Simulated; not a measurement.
## Structural relaxation of CsCl-type MgTl, displaced supercell (54 atoms)

Wanted: the relaxed structure of CsCl-type MgTl, displaced supercell (54 atoms) and its electronic structure.

Main program and level: unnamed code; Kohn-Sham DFT, PBE, PAW (set soft_2), plane waves.

The database entry behind the starting cell differs from later determinations by our own check (0.1 to 0.3 % short, probably kX units), so it need not match the best structure at ambient conditions.

### 1. The starting structure

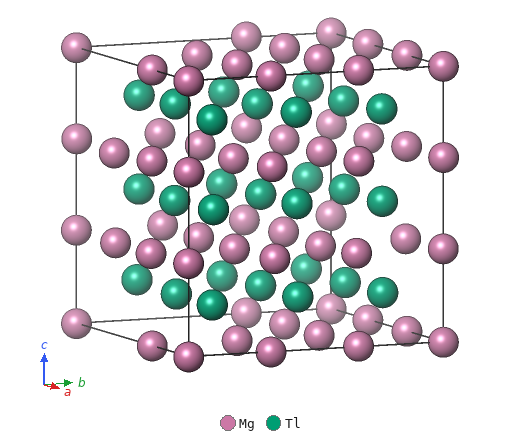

The cell as given, slightly off an axis (magnesium pink, thallium teal). Some periodic images of atoms are drawn too.

The cell holds 54 atoms: 27 Mg and 27 Tl. Its edges and angles: a = 10.884 Å, b = 10.884 Å, c = 10.884 Å, α = 90.0°, β = 90.0°, γ = 90.0°. It derives from MgTl (CsCl-type), repeated 3×3×3. CsCl-type MgTl (a = 3.628 Å), 3 x 3 x 3 conventional cells; every coordinate displaced by a Gaussian of 0.05 Å.

Before any run, some limits are plain. The electron count is odd and the run has no spin polarisation. Spin–orbit coupling is left out, which matters for the levels of the heavy elements.

### 2. Single point at the start

A single point comes first, to see the forces before anything moves.

input.yaml reads:

```yaml
crystal:
  lattice:
    - [10.884, 0.0, 0.0]
    - [0.0, 10.884, 0.0]
    - [0.0, 0.0, 10.884]
  atoms:
    - { symbol: Mg, position: [0.99818, 0.00122, 0.99788] }
    - { symbol: Tl, position: [0.1649, 0.16533, 0.1684] }
    - { symbol: Mg, position: [0.9981, 0.00076, 0.33646] }
    - { symbol: Tl, position: [0.16869, 0.1714, 0.49708] }
    [... 44 atom lines left out ...]
    - { symbol: Mg, position: [0.66315, 0.66088, 0.0006] }
    - { symbol: Tl, position: [0.82655, 0.83845, 0.1658] }
    - { symbol: Mg, position: [0.67012, 0.6635, 0.32509] }
    - { symbol: Tl, position: [0.83501, 0.83361, 0.49788] }
    - { symbol: Mg, position: [0.66805, 0.66802, 0.66708] }
    - { symbol: Tl, position: [0.83153, 0.83286, 0.83261] }
kpoints:
  mp_grid: { grid: [2, 2, 2] }
hamiltonian:
  xc: pbe
scf:
  occupations: { method: methfessel_paxton, width: 0.15 }
output:
  forces: true
```

Started as:

```bash
$ dft run input.yaml --threads 4 --pin off --max-ram 8192MiB --backend cpu --events-out ev --progress --plain --runs-dir out
```

Wall time 2 min (4 threads of Arm Neoverse N1, shared host); peak memory 6.4 GiB; 7.6 min of CPU time.

The program notes that it cut back its work space to fit the memory limit.

The run gave:

```yaml
free_energy: -360936.2755 eV
free_energy_per_atom: -6684.0051 eV/atom
scf_cycles: 7
r_m_s_force_component: 0.1452 eV/Å
longest_force: 0.5851 eV/Å
fermi_energy: 9.339 eV
```

The r.m.s. force component of 0.15 eV/Å sets the starting point.

Length of the force by element:

```csv
element,coordination,atoms,mean length of the force (eV/Å),spread,least,most
Mg,all,27,0.183,0.0839,0.0327,0.391
Tl,all,27,0.254,0.145,0.0695,0.585
```

### 3. Relaxation

The atoms are relaxed in the fixed cell, aiming at the force tolerance of the input.

input.yaml: that of step 2 with these lines changed.

```diff
@@ -15 +15,4 @@
   forces: true
+relax:
+  f_tol: 0.05
+  max_steps: 41
```

Elapsed: 5.7 min, on 4 threads; peak memory 5.5 GiB.

Relaxation path:

```
step  energy less that of the first step (eV)  largest force component (eV/Å)
   1                                   0.0000                          0.5789
   2                                  -0.4007                          0.0753
   3                                  -0.4321                          0.0038
```

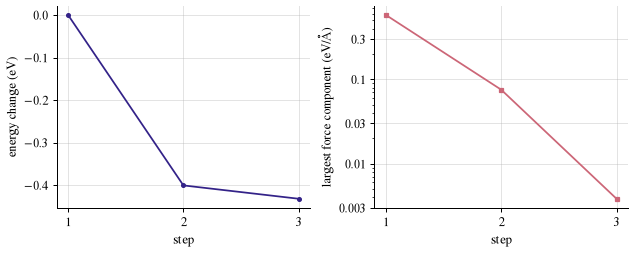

Energy and largest force along the relaxation.

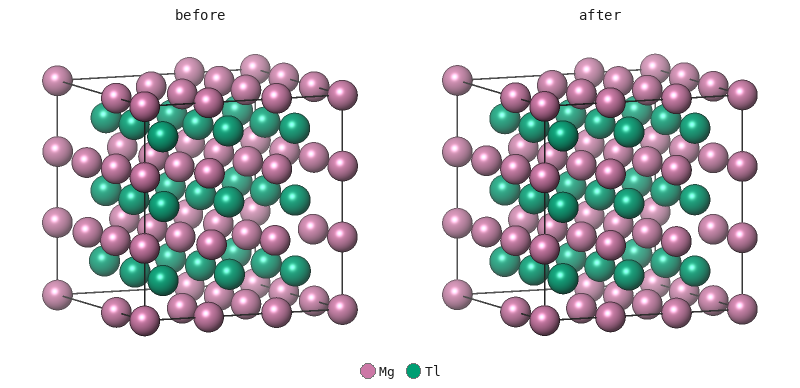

The structure before and after the relaxation, drawn at the same scale.

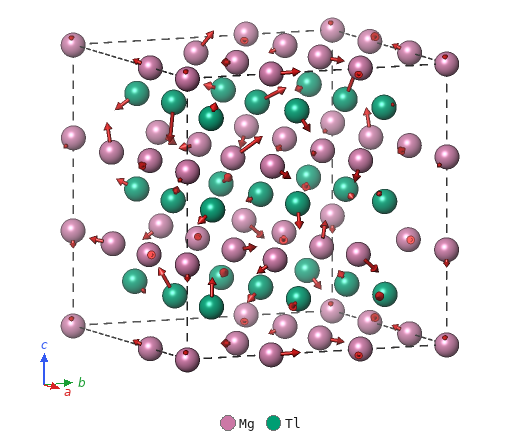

Displacements in the relaxation, exaggerated; the longest in the cell stands for 0.16 Å. Some periodic images of atoms are drawn too.

The atoms that moved most (Å):

```csv
atom,dx,dy,dz,length
Tl36,0.070,0.023,0.137,0.155
Tl24,-0.018,-0.007,-0.146,0.147
Mg47,0.060,0.085,0.078,0.129
Tl30,0.084,0.071,0.056,0.123
Tl20,-0.004,-0.057,0.098,0.114
Tl8,0.097,-0.030,0.035,0.107
Tl10,0.093,-0.008,0.039,0.102
Mg15,-0.011,0.076,-0.063,0.100
```

The relaxation changed the energy by -8.00 meV/atom, and atoms moved by 0.075 Å r.m.s., 0.15 Å at most.

### 4. Distances and neighbours after relaxation

Bonds before and after, by the cutoffs listed below:

| pair | bonds before | bonds after | mean before (Å) | mean after (Å) | spread before (Å) | spread after (Å) |
| --- | --- | --- | --- | --- | --- | --- |
| Mg-Mg | 81 | 81 | 3.629 | 3.628 | 0.056 | 0.004 |
| Mg-Tl | 216 | 216 | 3.143 | 3.142 | 0.064 | 0.002 |
| Tl-Tl | 81 | 81 | 3.629 | 3.628 | 0.065 | 0.003 |

Density 7.95 g/cm³, 23.88 Å³ an atom.

Pair distribution functions g(r), in bins of 0.2 Å:

| r (Å) | total | Mg-Mg | Mg-Tl | Tl-Tl |
| --- | --- | --- | --- | --- |
| 3.10 | 7.80 | 0.00 | 15.55 | 0.00 |
| 3.30 | 0.00 | 0.00 | 0.00 | 0.00 |
| 3.50 | 0.00 | 0.00 | 0.00 | 0.00 |
| 3.70 | 4.34 | 8.70 | 0.00 | 8.70 |
| 3.90 | 0.00 | 0.00 | 0.00 | 0.00 |
| 4.10 | 0.00 | 0.00 | 0.00 | 0.00 |
| 4.30 | 0.00 | 0.00 | 0.00 | 0.00 |
| 4.50 | 0.00 | 0.00 | 0.00 | 0.00 |
| 4.70 | 0.00 | 0.00 | 0.00 | 0.00 |
| 4.90 | 0.00 | 0.00 | 0.00 | 0.00 |
| 5.10 | 4.34 | 8.70 | 0.00 | 8.70 |
| 5.30 | 0.00 | 0.00 | 0.00 | 0.00 |
| 5.50 | 0.00 | 0.00 | 0.00 | 0.00 |
| 5.70 | 0.00 | 0.00 | 0.00 | 0.00 |
| 5.90 | 0.00 | 0.00 | 0.00 | 0.00 |
| 6.10 | 6.30 | 0.00 | 12.55 | 0.00 |
| 6.30 | 1.93 | 3.86 | 0.00 | 3.86 |
| 6.50 | 0.00 | 0.00 | 0.00 | 0.00 |
| 6.70 | 0.00 | 0.00 | 0.00 | 0.00 |
| 6.90 | 0.00 | 0.00 | 0.00 | 0.00 |
| 7.10 | 0.00 | 0.00 | 0.00 | 0.00 |
| 7.30 | 1.08 | 2.15 | 0.00 | 2.15 |
| 7.50 | 0.00 | 0.00 | 0.00 | 0.00 |
| 7.70 | 0.00 | 0.00 | 0.00 | 0.00 |
| 7.90 | 3.63 | 0.00 | 7.29 | 0.00 |

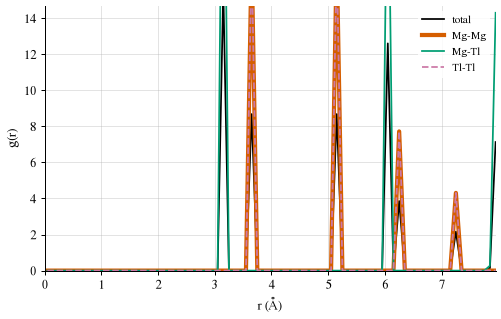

Pair distribution functions, with peaks cut at 14.

Neighbours by pair of elements; one cutoff, the widest of the pairs' first minima of g(r), serves all pairs of this metal (cutoffs were set anew for this text, so counts can differ from the run's own analysis):

| pair A-B | cutoff (Å) | bonds | mean length (Å) | spread (Å) | shortest (Å) | B about A | A about B |
| --- | --- | --- | --- | --- | --- | --- | --- |
| Mg-Mg | 4.06 | 81 | 3.63 | 0.004 | 3.62 | 6 | 6 |
| Mg-Tl | 4.06 | 216 | 3.14 | 0.002 | 3.14 | 8 | 8 |
| Tl-Tl | 4.06 | 81 | 3.63 | 0.003 | 3.62 | 6 | 6 |

How many atoms have how many bonded neighbours:

```csv
element,mean,14
Mg,14,27
Tl,14,27
```

Counting bonds as in the table, all Mg atoms have 14 and all Tl atoms have 14 bonded neighbours.

### 5. Single point at the relaxed geometry

The electronic structure is read at the final geometry, in a run of its own.

input.yaml reads:

```yaml
crystal:
  lattice:
    - [10.884, 0.0, 0.0]
    - [0.0, 10.884, 0.0]
    - [0.0, 0.0, 10.884]
  atoms:
    - { symbol: Mg, position: [0.99946, 0.00031, 0.99947] }
    - { symbol: Tl, position: [0.16596, 0.16697, 0.16633] }
    - { symbol: Mg, position: [0.99935, 0.00024, 0.33315] }
    - { symbol: Tl, position: [0.16614, 0.16699, 0.49953] }
    [... 44 atom lines left out ...]
    - { symbol: Mg, position: [0.66583, 0.6666, 0.99955] }
    - { symbol: Tl, position: [0.83292, 0.8334, 0.16613] }
    - { symbol: Mg, position: [0.66632, 0.66637, 0.33225] }
    - { symbol: Tl, position: [0.83268, 0.83332, 0.49936] }
    - { symbol: Mg, position: [0.66597, 0.66696, 0.66637] }
    - { symbol: Tl, position: [0.83261, 0.83352, 0.83303] }
kpoints:
  mp_grid: { grid: [2, 2, 2] }
hamiltonian:
  xc: pbe
scf:
  occupations: { method: methfessel_paxton, width: 0.15 }
output:
  forces: true
  stress: true
  populations: true
  dos:
    method: { smearing: { sigma: 0.08 } }
    de: 0.1
    projected: { site_lists: { Mg: [Mg], Tl: [Tl] } }
  eigenvalues: true
  write_density: true
  write_potential: true
  volumetric_format: npy
  elf: true
```

The job ended after 4.4 min (4 threads; peak memory 5.4 GiB).

The run gave:

```yaml
free_energy: -360936.7076 eV
free_energy_per_atom: -6684.0131 eV/atom
scf_cycles: 7
pressure: 2.334 GPa
r_m_s_force_component: 0.00154 eV/Å
longest_force: 0.00542 eV/Å
fermi_energy: 9.341 eV
levels_partly_filled_by_over_2_per_cent: 14
spilling_of_the_projection: 0.00536
```

States in the cell by windows of 1 eV, zero at the Fermi level; the larger projections on atomic orbitals stand beside the total:

```
from (eV)  to (eV)  total  Tl p  Tl s  Mg s   Tl d
      -18      -12    0.0   0.0   0.0   0.0    0.0
      -12      -11  270.0   0.7   0.4   0.7  268.0
      -11      -10    0.0   0.0   0.0   0.0    0.0
      -10       -9    1.8   0.2   1.0   0.7    0.0
       -9       -8    7.3   1.4   4.0   1.8    0.1
       -8       -7   16.0   3.7  10.3   1.7    0.2
       -7       -6   14.0   3.3  10.0   0.4    0.2
       -6       -5   12.6   2.5   9.8   0.1    0.1
       -5       -4    8.5   5.1   1.7   1.6    0.1
       -4       -3   10.4   7.7   0.7   1.8    0.1
       -3       -2   21.7  14.9   3.2   2.8    0.2
       -2       -1   20.1  15.0   2.2   2.0    0.2
       -1        0   22.2  14.2   4.2   2.3    0.1
        0        1   16.8  11.6   0.8   2.5    0.1
        1        2   30.6  16.6   2.4   7.4    0.2
        2        3   26.5  13.6   0.9   4.3    0.1
```

The curve was stored every 0.100 eV, coarse against its broadening of 0.08 eV, so these counts are rough.

The stored curve holds about 405 of the 621 electrons; the rest, give or take the few that broadening carries across the Fermi level, lie in deeper levels below its range.

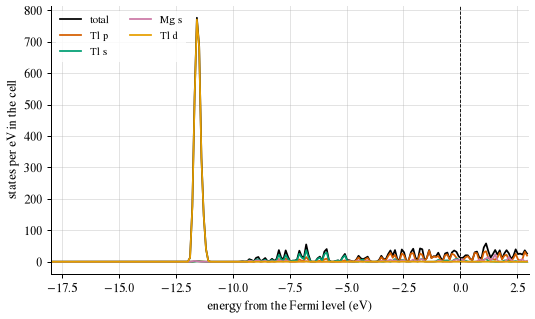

Total and projected density of states, with the broadening of the input.

The levels nearest the highest filled one (over half full), pooled over k-points and spins:

```
level less the highest filled one (eV)  occupation
                               -0.0016        1.83
                               -0.0013        1.83
                                -0.001        1.83
                               -6.0e-4        1.83
                               -4.0e-4        1.83
                                     0        1.82
                                 0.136        0.48
                                 0.136       0.479
                                 0.136       0.479
                                 0.137       0.477
                                 0.137       0.477
                                 0.137       0.476
```

Within 0.4 eV of the Fermi level the largest share is Tl p (62 % of the projected weight).

### 6. What came out

| Item | Value |
| --- | --- |
| energy change in the relaxation | -8.002 meV/atom |
| r.m.s. displacement | 0.075 Å |
| largest displacement | 0.155 Å |
| free energy per atom | -6684.0131 eV/atom |
| density | 7.952 g/cm³ |
| pressure | 2.334 GPa |
| r.m.s. force component | 0.00154 eV/Å |
| wall time of the 3 DFT runs | 12 min |

**Reading.** Relaxation lowers the energy by 8.00 meV/atom and moves atoms by 0.075 Å r.m.s.; the r.m.s. force component goes from 0.15 to 0.0015 eV/Å. By the final cutoffs no bond was broken or made. The r.m.s. move is of the size of the random displacements put into the start (0.087 Å r.m.s. in three dimensions). From the first step to the last the energy fell by 0.432 eV, and the largest move was 0.16 Å (Tl36). The Tl-Tl bonds go from 3.629 Å (spread 0.065) to 3.628 Å (spread 0.003). Counting bonds as in the table, all Mg atoms have 14 and all Tl atoms have 14 bonded neighbours. 14 levels are partly filled, by over 2 % (on the run's k-points), as in a metal.

**Limits.** The pressure of 2.3 GPa says that the cell would expand at this level of theory.

[Logs are printed without paths, hosts, clocks, repeated set-up lines and the standing remarks that a program may print on its own settings, such as how far it seeks lower states.]

[Hosts, paths, dates, database ids (printed as entryN), source tags and the programs' standing remarks are cut or masked in the printed files.]
